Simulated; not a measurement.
# Charge state 0 of O_i (4-fold void) in SnO2 (P4_2/mnm), part 2 of 2

Aim: the structure, spin and electronic states of O_i (4-fold void) in SnO2 (P4_2/mnm) with charge 0. The model is a cell of 72 host atoms with 1 O put in.

Plane-wave PAW DFT, r2SCAN; relaxation and single points of a defect supercell.

So far: Starting point; Geometry, r2SCAN.

## (2) Geometry, r2SCAN (continued)

Level of this step: plane-wave PAW DFT, r2SCAN; relaxation of all atoms of a defect supercell; PAW set soft_1.

Step by step:

```csv
step,energy less that of the first step (eV),largest force component (eV/Å)
1,0.0000,4.3147
2,-3.6528,1.5654
3,-4.6731,0.4957
4,-4.7719,0.2716
5,-4.7128,0.7008
6,-4.8136,0.1224
7,-4.8073,0.3262
8,-4.8176,0.0315
9,-4.8178,0.0236
10,-4.8179,0.0170
```

Relaxation steps 5, 7 were tried and not accepted.

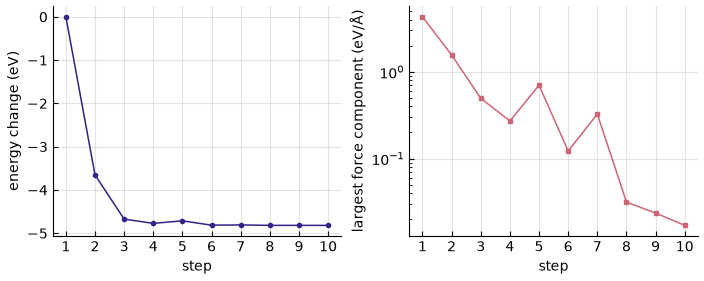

Energy and largest force along the relaxation.

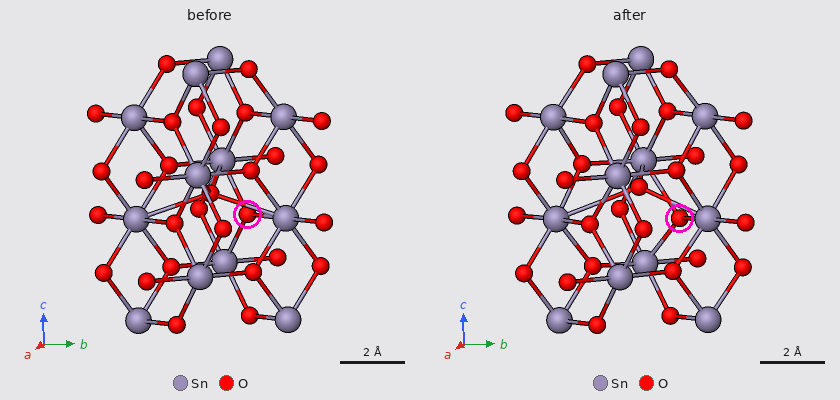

Before and after: the atoms that start within 5 Å of the centre. O54, which moves most, is ringed if it is among them.

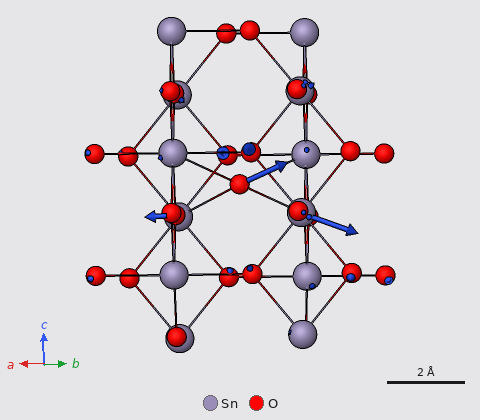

Displacements in the relaxation from the typed sites near the centre, exaggerated, the mean shift taken out; the longest in the cell stands for 0.45 Å.

The atoms that moved most (Å, from the sites as typed, ahead of the random displacement, the mean shift of all atoms taken out):

| atom | dx | dy | dz | length |
| --- | --- | --- | --- | --- |
| O54 | -0.281 | 0.317 | -0.157 | 0.452 |
| O73 | -0.333 | 0.199 | 0.172 | 0.425 |
| O52 | -0.193 | -0.275 | 0.030 | 0.337 |
| O15 | 0.195 | 0.181 | 0.027 | 0.268 |
| O17 | 0.155 | -0.146 | -0.012 | 0.213 |
| O45 | -0.070 | -0.040 | -0.037 | 0.089 |
| O64 | 0.059 | 0.055 | -0.035 | 0.088 |
| O60 | 0.027 | -0.065 | 0.022 | 0.074 |

The largest force component ends at 0.0170 eV/Å, within the tolerance of 0.02 eV/Å. The energy fell by 4.82 eV, counted from the randomly displaced start.

Neighbours of O73 at the end:

```csv
atom,distance (Å)
O54,2.081
Sn49,2.132
O15,2.146
O52,2.184
Sn32,2.453
O17,2.521
O42,2.655
Sn14,2.796
Sn13,2.824
```

## (3) Single point

Defect states can disperse in a cell of this size, so the energy is taken again at a 2×2×2 shifted mesh, on the relaxed structure. This run also reports how far each state near the gap is spread, and the spin density at the nuclei.

The sampling is now a 2×2×2 shifted mesh.

File q0_M2.point/input.yaml:

```yaml
crystal:
  checkpoint: "../q0_M2.relax.run"
  host: checkpoint
basis:
  ecutwfc: 500
  xc_grid: 2
hamiltonian:
  xc: r2scan
  pseudopotentials: { kind: paw, paw: { folder: soft_1 } }
kpoints:
  mp_grid: { grid: [2, 2, 2], shift: [0.5, 0.5, 0.5] }
magnetization:
  spin_polarized: true
  initial_magnetization: 2
  spin_locking: { lock_magnetization: hard }
scf:
  occupations: { method: fermi_dirac, width: 0.01 }
  max_iter: 80
output:
  forces: true
  eigenvalues: true
  charged_corrections:
    epsilon: [4.6, 4.6, 4.91]
    static_epsilon: [13.48, 13.48, 10.42]
    defect_position: [0.0, 0.25, 0.75]
  eigenstates: { localisation: true }
  populations: true
  efg: {}
  band_densities: [{ bands: [v1, v1] }, { bands: [c1, c1] }]
  write_density: true
  write_potential: true
  volumetric_format: npy
checkpoint:
  read: "../q0_M2.relax.run"
  write: "../q0_M2.point.run"
  compress: false
  write_wavefunctions: false
  write_every: 100000
```

Run with:

```bash
$ dft run input.yaml --threads 4 --pin off --max-ram 15073MiB --backend cpu --events-out ev --progress --plain --runs-dir out
```

Numbers of over 12 decimals in the logs are rounded to 6 here.

The program printed:

```text
[...]
crystal.checkpoint: the structure is that of <dir>, a `relax` run, at its step 10: its result, under r2scan at a charge of 0 e; 73 atoms read, 0 with a starting moment; crystal.structure_sha256 for this input is
Sn: output.efg is read without spin–orbit coupling, which moves field gradients at and beside such atoms by some per cent and up to a factor of two; PAW files take it under magnetization.noncollinear and magnetization.spin_orbit
[...]
Crystal: 73 atoms, lattice volume = 869.415 Å³
Basis set: ecut = 500 eV, 22119 PW (Γ), exchange–correlation on 144×144×144 points (8 copies of the dense FFT grid, shifted against one another)
Bands: 389, of which v1, the nominal top of the filled ones, is band 315 counted from 1 (314 counted from 0)
Symmetry: 1 space group operations
[...]
k-points: 4 of 8 (time reversal used)
[...]
Stability of the state it starts from, as read at its close in the collinear treatment: not read, because the mixer in use, unlike msr1, does not test its closes by its own steps (another_mixer); its run was given moments
Starting moments: Σ|m| = 2 μB on 73 of 73 sites; this step starts from the density that it was given
[...]
SCF iter   6: F=-172792.704330 eV  HF=-172792.704330 eV  |F-HF|=3.11e-8  |Δ(HF+E_count)|=   3.15e-8  Δρ=1.87e-6 (↑1.79e-6 ↓1.87e-6)  dr2=6.40e-8  dr2_τ=1.40e-9  dr2_m=3.44e-10  M=2.000 μB ∫|m|=2.299 μB  ethr=1.59e-11  ⟨swp⟩=11.2  Hψ=18637  notcnv=0
SCF 1 converged in 6 iterations: F = -172792.704330 eV  dr2 = 6.40e-8
[...]
this state was not tested for a lower state beside it, because the mixer in use, unlike msr1, does not test its closes by its own steps (another_mixer; see scf.mixing.algorithm and scf.lower_state_search)
SCF converged after 6 iterations
Magnetization: 2.0000 μB (316.0000 up, 314.0000 down)
Absolute magnetization: 2.3037 μB (∫|ρ↑−ρ↓|, with the PAW one-centre terms)
[...]
Per-site moments (μB) at R_I (Å): [(-1.4864182489921238e-6, 0.848681), (-0.000181173, 0.845776), (-0.000809196, 0.848681), [... 70 left out ...]
Free energy (F): -172792.704330 eV
[...]
Internal energy: -172792.704330 eV  (E = F + TS)
E sigma→0 (E₀):  -172792.704330 eV
Fermi energy:    10.027615 (↑ 10.411749, ↓ 10.027615) eV
[...]
--- Forces (eV/Å), atoms counted from 1 ---
  atom   1  Sn     0.00091193    -0.00350019     0.00113038
  atom   2  Sn     0.00402476    -0.00034502     0.00163997
  [... 10 atoms left out ...]
  atom  13  Sn    -0.00813756    -0.00065030    -0.00431970
  atom  14  Sn     0.00226219     0.01394581     0.00078985
  atom  15  O      0.00586810     0.00480145    -0.00212390
  [... 1 atom left out ...]
  atom  17  O      0.00743313     0.00404418    -0.00323543
  [... 14 atoms left out ...]
  atom  32  Sn     0.00499019     0.00288611     0.01247145
  [... 13 atoms left out ...]
  atom  46  O     -0.00484995     0.00357965    -0.00298094
  [... 2 atoms left out ...]
  atom  49  Sn     0.01222212     0.00372287    -0.00438648
  [... 2 atoms left out ...]
  atom  52  O      0.00398447     0.00722056     0.00269044
  [... 1 atom left out ...]
  atom  54  O      0.00164554     0.00100271     0.00745701
  [... 18 atoms left out ...]
  atom  73  O     -0.01852440    -0.00900389     0.00479904
  max |Σ_I F_I| component: 2.17e-3 eV/Å
--- PAW observables at the nuclei: V_zz in 10²¹ V/m², potentials from the cell's mean, atoms counted from 1 ---
  [... 24 lines on atoms farther from the defect left out ...]
  atom  13  Sn V_zz =    -6.205116   η = 0.8278   by run symmetry: allowed
            electrostatic potential = -8175.047460 V   contact ρ = 1310747.198758 e/Å³   contact ρ_s (e/Å³): all electrons -0.278107, valence -0.264910
  atom  14  Sn V_zz =    +6.851182   η = 0.6844   by run symmetry: allowed
[...]
atom  15  O  V_zz =    -4.576181   η = 0.1574   by run symmetry: allowed
[...]
atom  17  O  V_zz =   -11.277480   η = 0.1214   by run symmetry: allowed
[...]
atom  32  Sn V_zz =    +7.305145   η = 0.7283   by run symmetry: allowed
[...]
atom  46  O  V_zz =   -10.576713   η = 0.1336   by run symmetry: allowed
[...]
atom  49  Sn V_zz =    +5.250533   η = 0.2589   by run symmetry: allowed
[...]
atom  52  O  V_zz =    -5.856421   η = 0.2526   by run symmetry: allowed
[...]
atom  54  O  V_zz =    -4.849342   η = 0.8287   by run symmetry: allowed
[...]
atom  73  O  V_zz =   -16.358323   η = 0.1364   by run symmetry: allowed
[...]
--- Band table (eV; the first three rows and the last of 8) ---
[...]
[... further k-points left out ...]
--- Löwdin populations: 73 sites ---
  site symbol       q [e]    m [muB]
     0     Sn     12.1444    -0.0001
     1     Sn     12.1483    -0.0046
  [... 10 atoms left out ...]
    12     Sn     12.1494    -0.0090
    13     Sn     12.1504    -0.0104
    14      O      6.7388     0.2892
  [... 1 atom left out ...]
    16      O      6.8452     0.0042
  [... 14 atoms left out ...]
    31     Sn     12.1462    -0.0275
  [... 13 atoms left out ...]
    45      O      6.8595    -0.0016
  [... 2 atoms left out ...]
    48     Sn     12.1457    -0.0299
  [... 2 atoms left out ...]
    51      O      6.7719     0.2223
  [... 1 atom left out ...]
    53      O      6.7103     0.3971
  [... 18 atoms left out ...]
    72      O      6.4090     1.1802
  spilling = 0.004998 (of n_electrons = 630.000000)
--- Band densities, each state counted as filled ---
  window                                       electrons  max residual (eV)  cut levels
  bands: [v1, v1]                    1.000000 + 1.000000             1.7e-4           0
  bands: [c1, c1]                    1.000000 + 1.000000             9.9e-5           0
```

Elapsed: 5.6 min, on 4 threads of Arm Neoverse V2, shared host; peak memory 8 GiB; 22 min of CPU time.

Under r2SCAN at a 2×2×2 shifted mesh the largest force component on this structure is 0.02 eV/Å.

From eigenstates.tsv, first k-point; energies on the run's zero. The participation number counts the atoms that a state is spread over, of 73; bands count from 0.

```csv
spin,band,energy (eV),occupation,participation,largest share on,share
down,308,8.469,1.00,35.3,O29,0.07
down,309,8.513,1.00,33.4,O66,0.06
down,310,8.553,1.00,31.5,O41,0.07
down,311,8.654,1.00,19.7,O52,0.13
down,312,8.845,1.00,45.8,O39,0.04
down,313,9.061,1.00,5.2,O73,0.36
down,314,10.975,0.00,3.2,O73,0.49
down,315,11.278,0.00,2.8,O73,0.50
down,316,11.953,0.00,69.8,O73,0.02
down,317,13.451,0.00,51.8,Sn14,0.04
down,318,13.463,0.00,50.8,Sn50,0.04
up,310,8.499,1.00,34.0,O23,0.06
up,311,8.524,1.00,34.2,O71,0.06
up,312,8.633,1.00,14.7,O17,0.18
up,313,8.775,1.00,17.2,O52,0.14
up,314,8.824,1.00,8.9,O54,0.22
up,315,8.931,1.00,12.1,O52,0.18
up,316,11.904,0.00,69.9,Sn13,0.02
up,317,13.410,0.00,67.4,Sn32,0.03
up,318,13.430,0.00,68.4,Sn14,0.02
up,319,13.642,0.00,70.2,Sn1,0.02
up,320,14.151,0.00,61.1,Sn49,0.03
```

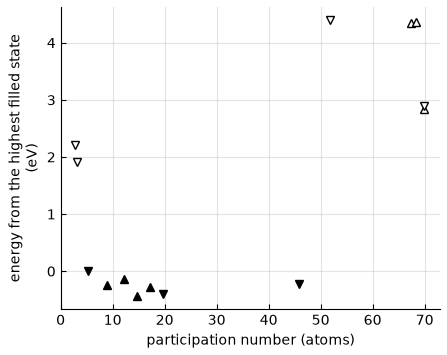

States next to the filling edge at the first k-point: energy against spread. Filled marks are occupied, open marks empty; triangles up and down are the spins.

Under r2SCAN at the first k-point of a 2×2×2 shifted mesh, the highest filled state is spin down, spread over 5 of 73 atoms, and the lowest empty one, 1.91 eV above it, is spin down, spread over 3 of 73 atoms.

Löwdin populations of the atoms near the centre, and their excess over far atoms of the same element, which can also hold differences between inequivalent host sites (the log counts sites from 0):

```csv
atom,distance from the centre (Å),electrons,excess
O73,0.42,6.409,-0.454
O17,2.10,6.845,-0.018
O15,2.15,6.739,-0.124
O52,2.22,6.772,-0.091
O54,2.33,6.710,-0.153
Sn49,2.49,12.146,0.004
Sn14,2.53,12.150,0.009
Sn13,2.54,12.149,0.008
```

The largest moments in the atoms' spheres: O73 1.08, O54 0.36, O15 0.27, O52 0.21, O45 0.02, O60 0.01 μB.

Isotropic hyperfine couplings from the contact spin densities (Fermi contact term with core polarisation, no dipolar part), the largest:

```
atom  isotope  distance from the centre (Å)  contact spin density (e/Å³)  A (MHz)
Sn49    119Sn                          2.49                        -1.95    241.7
Sn32    119Sn                          2.55                        -1.48    184.0
Sn43    119Sn                          3.42                       -0.502     62.3
Sn20    119Sn                          3.41                       -0.300     37.2
 O73      17O                          0.42                        0.806    -36.2
Sn13    119Sn                          2.54                       -0.278     34.5
Sn14    119Sn                          2.53                       -0.276     34.3
 Sn2    119Sn                          3.43                       -0.242     30.0
 O54      17O                          2.33                        0.635    -28.5
 O15      17O                          2.15                        0.507    -22.7
```

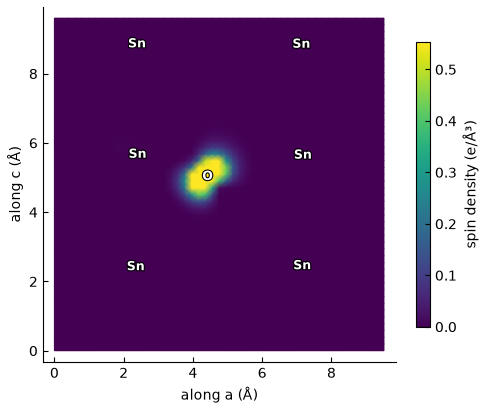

Spin density in the ac plane at fractional y = 0.250, through the centre, with atoms of Sn and O within 0.45 Å of it.

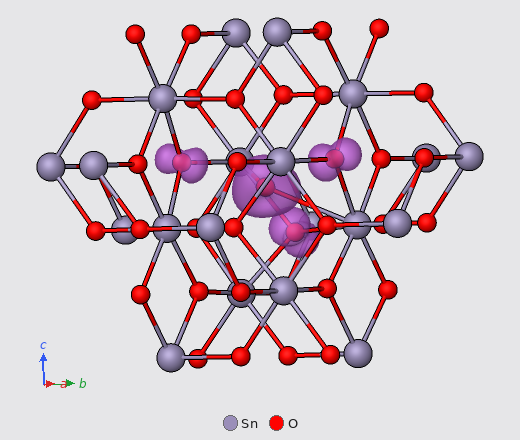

Surface of spin density = 0.12 e/Å³, which holds about 70 % of the integral of its size. Atoms within 5.5 Å of the centre are drawn.

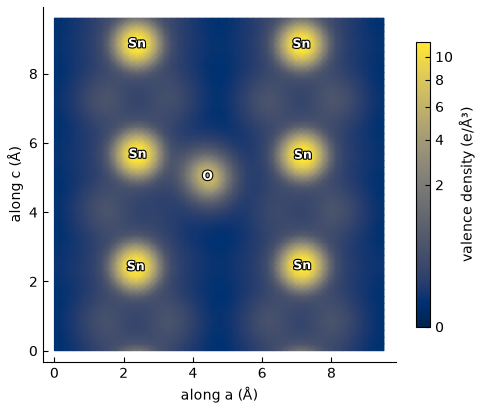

Valence density in the ac plane at fractional y = 0.250, through the centre, with atoms of Sn and O within 0.45 Å of it. It is the smooth field of the valence electrons, not physical close to the nuclei. The colour scale is stretched toward low values.

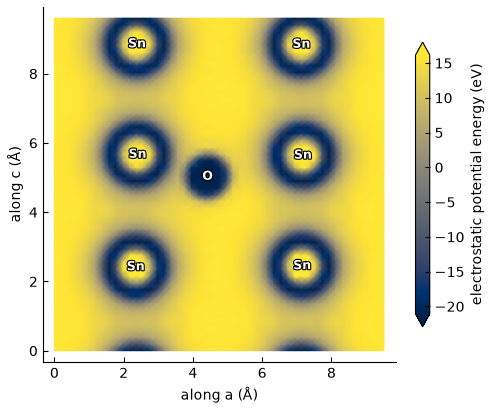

Electrostatic potential energy in the ac plane at fractional y = 0.250, through the centre, with atoms of Sn and O within 0.45 Å of it. With pseudopotentials it is smooth inside the atoms' cores, unlike the true potential.

From the caveats of place-levels on the r2SCAN run of this state at a 2×2×2 shifted mesh, each cut to its opening words:

- charge 0 (2 μB): its displacements don't fall off away from the defect: farther atoms stand 0.016 Å off the host's places
- charge 0 (2 μB): flagged: stability check not made

## (4) What came out

```yaml
charge: 0
total_moment: 2.00 μB, locked in the input
energy_over_the_lowest_state_of_this_charge_uncorrected: 1.51 eV
energy_gained_in_the_first_finished_relaxation_of_this_state_as_set_up: 4.82 eV, from the start as set up
largest_displacement_from_the_places_given_at_the_start: 0.45 Å
neighbours_of_o73: O 2.08, Sn 2.13, O 2.15, O 2.18, Sn 2.45, O 2.52 Å
highest_filled_state_at_the_first_k_point: spin down, spread over 5 of 73 atoms
lowest_empty_state_at_the_first_k_point: 1.91 eV above it, spin down, spread over 3 of 73 atoms
largest_moment_in_an_atom_s_sphere: 1.08 μB on O73
largest_contact_hyperfine_coupling: 242 MHz (119Sn, Sn49)
```

In words: At charge 0 the cell relaxes by 4.82 eV from its start (a figure that depends in part on that start) in its first finished relaxation; after the last one (r2SCAN) atoms stand up to 0.45 Å from the places given at the start; at the first k-point the highest filled state is spread over 5 of 73 atoms and the lowest empty one lies 1.91 eV above it. place-levels (r2SCAN) holds charge 0 at 0 μB (lowest) and 2 μB (1.51 eV over the lowest), and puts (+1/0) at -0.08 eV and (0/−1) at 2.39 eV (no change of the lowest state) above the valence top, with a gap of 1.80 eV. Another run of this charge, with another spin or start, lies 1.51 eV lower under r2SCAN at a 2×2×2 shifted mesh, so this is not the ground state. The energy fell by 4.818 eV from the randomly displaced start; against the sites as typed, O54 ends farthest off, by 0.45 Å, once the mean shift is taken out. Limits: r2SCAN makes the gap too small and tends to spread out bound carriers; spin–orbit coupling, which can matter with heavy atoms, is left out.

[Logs are printed without paths, hosts, clocks, repeated set-up lines and the standing remarks that a program may print on its own settings, such as how far it seeks lower states.]

[Hosts, paths, dates, database ids (printed as entryN), source tags and the programs' standing remarks are cut or masked in the printed files.]

[A defect's name tells the site on which it was built; relaxed atoms can leave that site.]

[For some hosts the program warned that the k-mesh of the response run may be too coarse for force constants and the static dielectric constant; such warnings are not shown here.]
